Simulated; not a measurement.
# Na2MoO4 (Fd-3m): Cs_Na, q = −1, part 2 of 3

One charge state (−1) of a substitutional impurity in Na2MoO4 (Fd-3m), run in a cell of 56 host atoms with 1 Na taken out and 1 Cs put in.

Plane-wave PAW DFT, PBEsol; relaxation and single points of a defect supercell at fixed charge in a uniform background.

So far: The structure; Relaxing the atoms, PBEsol.

### 3. Geometry

Level of this step: plane-wave PAW DFT, PBEsol; relaxation of all atoms of a defect supercell at fixed charge in a uniform background.

Random displacements of about 0.05 Å break the site symmetry at the start, so that the relaxation can reach a distorted minimum if there is one. Forces are taken at one point at (¼, ¼, ¼). The cell holds 1 electron more than the neutral one, with a uniform background that keeps it neutral on the whole. The electron count is odd, so at least one spin is unpaired; this run locks the moment at 1 μB.

The mend: a small smearing, so that levels that cross can share an electron.

qm1_M1.relax_smeared/input.yaml reads:

```yaml
crystal:
  lattice:
    - [9.08573038, 0.0, 0.0]
    - [0.0, 9.08573038, 0.0]
    - [0.0, 0.0, 9.08573038]
  atoms:
    - { symbol: Na, position: [0.125, 0.125, 0.125] }
    - { symbol: Na, position: [0.125, 0.625, 0.625] }
    - { symbol: Na, position: [0.625, 0.125, 0.625] }
    - { symbol: Na, position: [0.625, 0.625, 0.125] }
    - { symbol: Na, position: [0.125, 0.375, 0.375] }
    - { symbol: Na, position: [0.125, 0.875, 0.875] }
    - { symbol: Na, position: [0.625, 0.375, 0.875] }
    - { symbol: Na, position: [0.625, 0.875, 0.375] }
    - { symbol: Na, position: [0.375, 0.375, 0.125] }
    - { symbol: Na, position: [0.375, 0.875, 0.625] }
    - { symbol: Na, position: [0.875, 0.375, 0.625] }
    - { symbol: Na, position: [0.875, 0.875, 0.125] }
    - { symbol: Na, position: [0.375, 0.125, 0.375] }
    - { symbol: Cs, position: [0.375, 0.625, 0.875] }
    - { symbol: Na, position: [0.875, 0.125, 0.875] }
    - { symbol: Na, position: [0.875, 0.625, 0.375] }
    - { symbol: Mo, position: [0.0, 0.0, 0.5] }
    - { symbol: Mo, position: [0.0, 0.5, 0.0] }
    - { symbol: Mo, position: [0.5, 0.0, 0.0] }
    - { symbol: Mo, position: [0.5, 0.5, 0.5] }
    - { symbol: Mo, position: [0.25, 0.25, 0.75] }
    - { symbol: Mo, position: [0.25, 0.75, 0.25] }
    - { symbol: Mo, position: [0.75, 0.25, 0.25] }
    - { symbol: Mo, position: [0.75, 0.75, 0.75] }
    - { symbol: O, position: [0.36275759, 0.36275759, 0.86275759] }
    - { symbol: O, position: [0.36275759, 0.86275759, 0.36275759] }
    - { symbol: O, position: [0.86275759, 0.36275759, 0.36275759] }
    - { symbol: O, position: [0.86275759, 0.86275759, 0.86275759] }
    - { symbol: O, position: [0.38724241, 0.11275759, 0.11275759] }
    - { symbol: O, position: [0.38724241, 0.61275759, 0.61275759] }
    - { symbol: O, position: [0.88724241, 0.11275759, 0.61275759] }
    - { symbol: O, position: [0.88724241, 0.61275759, 0.11275759] }
    - { symbol: O, position: [0.11275759, 0.11275759, 0.38724241] }
    - { symbol: O, position: [0.11275759, 0.61275759, 0.88724241] }
    - { symbol: O, position: [0.61275759, 0.11275759, 0.88724241] }
    - { symbol: O, position: [0.61275759, 0.61275759, 0.38724241] }
    - { symbol: O, position: [0.11275759, 0.38724241, 0.11275759] }
    - { symbol: O, position: [0.11275759, 0.88724241, 0.61275759] }
    - { symbol: O, position: [0.61275759, 0.38724241, 0.61275759] }
    - { symbol: O, position: [0.61275759, 0.88724241, 0.11275759] }
    - { symbol: O, position: [0.13724241, 0.13724241, 0.86275759] }
    - { symbol: O, position: [0.13724241, 0.63724241, 0.36275759] }
    - { symbol: O, position: [0.63724241, 0.13724241, 0.36275759] }
    - { symbol: O, position: [0.63724241, 0.63724241, 0.86275759] }
    - { symbol: O, position: [0.13724241, 0.36275759, 0.63724241] }
    - { symbol: O, position: [0.13724241, 0.86275759, 0.13724241] }
    - { symbol: O, position: [0.63724241, 0.36275759, 0.13724241] }
    - { symbol: O, position: [0.63724241, 0.86275759, 0.63724241] }
    - { symbol: O, position: [0.38724241, 0.38724241, 0.38724241] }
    - { symbol: O, position: [0.38724241, 0.88724241, 0.88724241] }
    - { symbol: O, position: [0.88724241, 0.38724241, 0.88724241] }
    - { symbol: O, position: [0.88724241, 0.88724241, 0.38724241] }
    - { symbol: O, position: [0.36275759, 0.13724241, 0.63724241] }
    - { symbol: O, position: [0.36275759, 0.63724241, 0.13724241] }
    - { symbol: O, position: [0.86275759, 0.13724241, 0.13724241] }
    - { symbol: O, position: [0.86275759, 0.63724241, 0.63724241] }
  host:
    repeats: [1, 1, 1]
    atoms:
      - { symbol: Na, position: [0.125, 0.125, 0.125] }
      - { symbol: Na, position: [0.125, 0.625, 0.625] }
      # ... 54 more atoms of the perfect host
total_charge: -1
basis:
  ecutwfc: 420
  xc_grid: 2
hamiltonian:
  xc: pbesol
kpoints:
  mp_grid: { grid: [1, 1, 1], shift: [0.25, 0.25, 0.25] }
magnetization:
  spin_polarized: true
  initial_magnetization: 1
  spin_locking: { lock_magnetization: hard }
scf:
  occupations: { method: fermi_dirac, width: 0.01 }
  max_iter: 100
output:
  forces: true
  charged_corrections:
    epsilon: 2.94
    static_epsilon: 6.43
    defect_position: [0.375, 0.625, 0.875]
relax:
  f_tol: 0.02
  max_steps: 80
  random_displacement: { amplitude: 0.05, seed: 3923 }
checkpoint:
  write: "../qm1_M1.relax_smeared.run"
  compress: false
  write_wavefunctions: true
  write_every: 100000
```

Run with:

```sh
> dft run input.yaml --threads 4 --pin off --max-ram 7536MiB --backend cpu --events-out ev --progress --plain --runs-dir out
```

Numbers of over 12 decimals in the logs are rounded to 6 here.

The log of the run:

```text
[...]
Crystal: 56 atoms, lattice volume = 750.032 Å³
Basis set: ecut = 420 eV, 14771 PW (Γ), exchange–correlation on 128×128×128 points (8 copies of the dense FFT grid, shifted against one another)
Bands: 281, of which v1, the nominal top of the filled ones, is band 225 counted from 1 (224 counted from 0)
Symmetry: 1 space group operations
k-points: 1
[...]
Starting moments: Σ|m| = 1 μB on 56 of 56 sites
[...]
SCF iter   1: F=—  HF=-84841.175777 eV  |F-HF|=—  |Δ(HF+E_count)|=         —  Δρ=4.31e-2 (↑4.31e-2 ↓4.27e-2)  dr2=1.04e2  dr2_m=3.26e-2  M=1.000 μB ∫|m|=1.010 μB  β_m=0.30  ethr=3.10e-3  ⟨swp⟩=5.0  Hψ=1984  notcnv=0  defer=25
[...]
SCF iter  13: F=-84871.020966 eV  HF=-84871.020966 eV  |F-HF|=2.65e-7  |Δ(HF+E_count)|=   2.45e-8  Δρ=4.02e-6 (↑4.02e-6 ↓8.54e-7)  dr2=3.23e-7  dr2_m=2.51e-8  M=1.000 μB ∫|m|=1.053 μB  ethr=2.07e-10  ⟨swp⟩=2.0  Hψ=1009  notcnv=0
SCF 1 converged in 13 iterations: F = -84871.020966 eV  dr2 = 3.23e-7
[...]
relax step   1: F+E_penalty+E_count = -84871.02096617 eV  Δ(F+E_penalty+E_count) = +0.000e0 eV  max|allowed force component| = 4.439e0 eV/Å  Δτ_max = 0.0000 Å  (13 SCF iters, dr2 threshold 1.00e-5 eV, accepted)
[... the SCF cycles and remarks between the steps are left out from here to the last step ...]
relax step   2: F+E_penalty+E_count = -84874.10666346 eV  Δ(F+E_penalty+E_count) = -3.086e0 eV  max|allowed force component| = 1.430e0 eV/Å  Δτ_max = 0.1949 Å  (14 SCF iters, dr2 threshold 1.00e-4 eV, accepted)
relax step   3: F+E_penalty+E_count = -84874.88274459 eV  Δ(F+E_penalty+E_count) = -7.761e-1 eV  max|allowed force component| = 2.242e-1 eV/Å  Δτ_max = 0.1675 Å  (10 SCF iters, dr2 threshold 1.00e-4 eV, accepted)
relax step   4: F+E_penalty+E_count = -84874.95753790 eV  Δ(F+E_penalty+E_count) = -7.479e-2 eV  max|allowed force component| = 1.230e-1 eV/Å  Δτ_max = 0.0735 Å  (10 SCF iters, dr2 threshold 3.14e-6 eV, accepted)
relax step   5: F+E_penalty+E_count = -84874.96165913 eV  Δ(F+E_penalty+E_count) = -4.121e-3 eV  max|allowed force component| = 1.095e-1 eV/Å  Δτ_max = 0.0402 Å  (10 SCF iters, dr2 threshold 9.46e-7 eV, accepted)
relax step   6: F+E_penalty+E_count = -84874.96689784 eV  Δ(F+E_penalty+E_count) = -5.239e-3 eV  max|allowed force component| = 2.722e-2 eV/Å  Δτ_max = 0.0154 Å  (8 SCF iters, dr2 threshold 3.61e-6 eV, accepted)
SCF iter   1: F=—  HF=-84874.965461 eV  |F-HF|=—  |Δ(HF+E_count)|=         —  Δρ=1.70e-4 (↑1.70e-4 ↓1.59e-4)  dr2=3.67e-4  dr2_m=1.05e-5  M=1.000 μB ∫|m|=1.059 μB  β_m=0.65  ethr=1.49e-6  ⟨swp⟩=4.0  Hψ=1352  notcnv=0  defer=82
[...]
SCF iter   8: F=-84874.967196 eV  HF=-84874.967196 eV  |F-HF|=1.59e-9  |Δ(HF+E_count)|=   2.92e-9  Δρ=2.61e-7 (↑2.61e-7 ↓1.38e-7)  dr2=1.94e-9  dr2_m=8.32e-11  M=1.000 μB ∫|m|=1.059 μB  ethr=9.10e-12  ⟨swp⟩=1.0  Hψ=1132  notcnv=0
SCF 7 converged in 8 iterations: F = -84874.967196 eV  dr2 = 1.94e-9
relax step   7: F+E_penalty+E_count = -84874.96719591 eV  Δ(F+E_penalty+E_count) = -2.981e-4 eV  max|allowed force component| = 7.635e-3 eV/Å  Δτ_max = 0.0039 Å  (8 SCF iters, accepted)
NSCF: frozen V_eff on 1 k-points
the band table was solved once a step of the walk had ended and its energy, with any forces and stress, was formed, with the checks that follow a solve (1973 applications of the Hamiltonian). They found nothing against the state; [...]
SCF converged after 8 iterations
Stability checked in part: among states of this total moment the steps that led to this state did not find it unstable. No probe was made; neither looks for a lower state of another moment (fixed_total_moment; see scf.lower_state_search)
Magnetization: 1.0000 μB (225.0000 up, 224.0000 down)
Absolute magnetization: 1.0653 μB (∫|ρ↑−ρ↓|, with the PAW one-centre terms)
[...]
Per-site moments (μB) at R_I (Å): [(0.00105819, 0.983345), (0.000512534, 0.942321), (0.00105954, 0.983408), [... 53 left out ...]
Free energy (F): -84874.967196 eV
[...]
Internal energy: -84874.965145 eV  (E = F + TS)
E sigma→0 (E₀):  -84874.966171 eV
Entropy (-TS):   -0.002050 eV (-0.037 meV/atom)
Fermi energy:    9.019126 (↑ 9.019200, ↓ 6.947877) eV
[...]
--- Forces (eV/Å), atoms counted from 1 ---
  atom   1  Na     0.00118617    -0.00010692    -0.00180232
  atom   2  Na     0.00090844    -0.00115709     0.00087620
  [... 3 atoms left out ...]
  atom   6  Na     0.00189841     0.00139970    -0.00128420
  [... 3 atoms left out ...]
  atom  10  Na    -0.00091018     0.00139032     0.00150699
  [... 3 atoms left out ...]
  atom  14  Cs    -0.00019241     0.00241885     0.00127667
  [... 10 atoms left out ...]
  atom  25  O      0.00354464    -0.00051567     0.00378344
  [... 4 atoms left out ...]
  atom  30  O      0.00016200    -0.00088695    -0.00050148
  [... 3 atoms left out ...]
  atom  34  O      0.00008556    -0.00127751     0.00094755
  [... 9 atoms left out ...]
  atom  44  O      0.00040420     0.00104968    -0.00037185
  [... 5 atoms left out ...]
  atom  50  O     -0.00281588     0.00020743    -0.00247265
  [... 3 atoms left out ...]
  atom  54  O     -0.00048690     0.00079026     0.00070552
  [... 2 atoms left out ...]
  max |Σ_I F_I| component: 4.26e-5 eV/Å
--- Charged-cell corrections in eV (Makov–Payne, q = -1.000 e, ε = 6.430) ---
[...]
E_corr1          = +0.349668  (monopole, q²α_M/2εL)
[...]
--- Band table (eV) ---
[...]
--- Relaxed structure (7 steps of the walk, 7 accepted, 0 SCFs on fresh bases) ---
  F+E_penalty+E_count = -84874.96719591 eV   max|allowed force component| = 7.635e-3 eV/Å
  atoms:
    - { symbol: Na, position: [0.128187, 0.124994, 0.121214] }
    - { symbol: Na, position: [0.120071, 0.627147, 0.620075] }
    [... 3 atoms left out ...]
    - { symbol: Na, position: [0.119775, 0.880165, 0.872105] }
    [... 3 atoms left out ...]
    - { symbol: Na, position: [0.372084, 0.880178, 0.619788] }
    [... 3 atoms left out ...]
    - { symbol: Cs, position: [0.374660, 0.624829, 0.874609] }
    [... 10 atoms left out ...]
    - { symbol: O, position: [0.373021, 0.321613, 0.873036] }
    [... 4 atoms left out ...]
    - { symbol: O, position: [0.377241, 0.622747, 0.572030] }
    [... 3 atoms left out ...]
    - { symbol: O, position: [0.072027, 0.622744, 0.877252] }
    [... 9 atoms left out ...]
    - { symbol: O, position: [0.677291, 0.627257, 0.872080] }
    [... 5 atoms left out ...]
    - { symbol: O, position: [0.376422, 0.928175, 0.876433] }
    [... 3 atoms left out ...]
    - { symbol: O, position: [0.372068, 0.627281, 0.177253] }
    [... 2 atoms left out ...]
```

The job ended after 7 min (4 threads of Arm Neoverse N1, shared host; peak memory 2.5 GiB; 27 min of CPU time).

The steps of the relaxation:

```csv
step,energy less that of the first step (eV),largest force component (eV/Å)
1,0.0000,4.4391
2,-3.0857,1.4298
3,-3.8618,0.2242
4,-3.9366,0.1230
5,-3.9407,0.1095
6,-3.9459,0.0272
7,-3.9462,0.0076
```

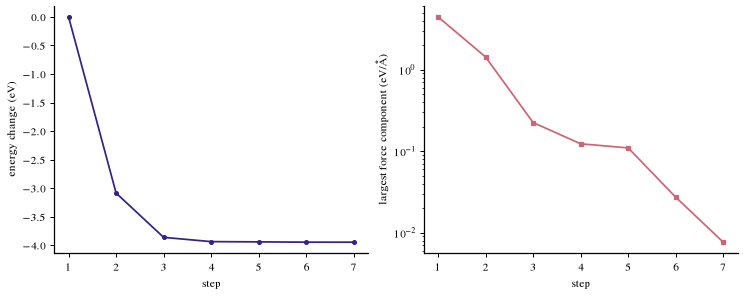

Energy and largest force along the relaxation.

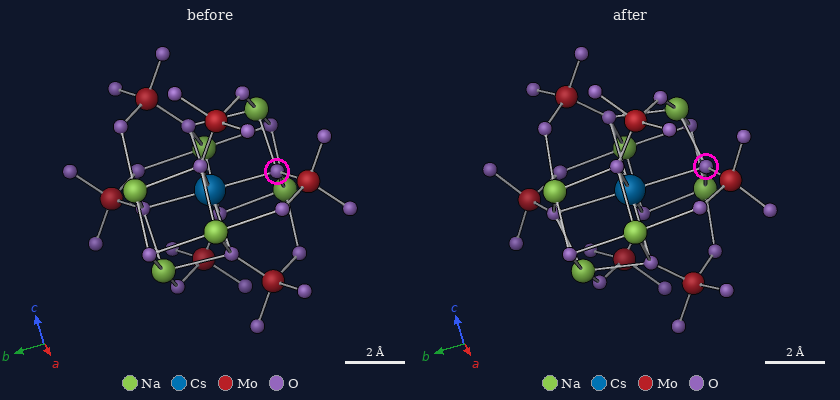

Before and after: the atoms that start within 5 Å of the centre. O25, which moves most, is ringed if it is among them.

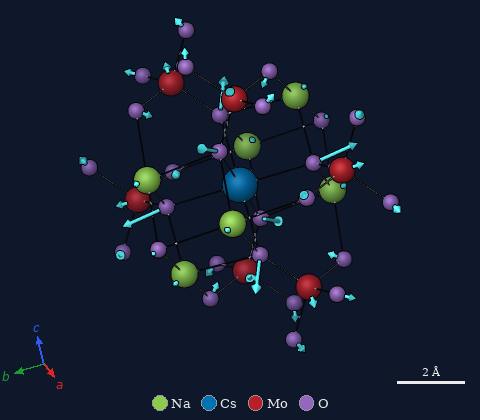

Displacements in the relaxation from the typed sites near the centre, exaggerated, the mean shift taken out; the longest in the cell stands for 0.40 Å.

The atoms that moved most (Å, from the sites as typed, ahead of the random displacement, the mean shift of all atoms taken out):

```csv
atom,dx,dy,dz,length
O25,0.096,-0.374,0.096,0.398
O50,-0.095,0.372,-0.095,0.396
O30,-0.088,0.091,-0.367,0.388
O34,-0.367,0.091,-0.088,0.388
O44,0.367,-0.091,0.088,0.388
O54,0.087,-0.090,0.366,0.387
Mo21,-0.003,-0.133,-0.003,0.133
Mo19,0.003,0.132,0.003,0.132
```

The largest force component ends at 0.0076 eV/Å, within the tolerance of 0.02 eV/Å. The energy fell by 3.95 eV, counted from the randomly displaced start.

Neighbours of Cs14 at the end:

```csv
atom,distance (Å)
O30,2.749
O34,2.750
O44,2.750
O54,2.750
O25,2.755
O50,2.756
Na2,3.271
Na4,3.272
Na7,3.277
Na9,3.277
Na10,3.278
Na6,3.278
```

[end of part 2 of 3]

[Logs are printed without paths, hosts, clocks, repeated set-up lines and the standing remarks that a program may print on its own settings, such as how far it seeks lower states.]

[Hosts, paths, dates, database ids (printed as entryN), source tags and the programs' standing remarks are cut or masked in the printed files.]

[A defect's name tells the site on which it was built; relaxed atoms can leave that site.]

[For some hosts the program warned that the k-mesh of the response run may be too coarse for force constants and the static dielectric constant; such warnings are not shown here.]
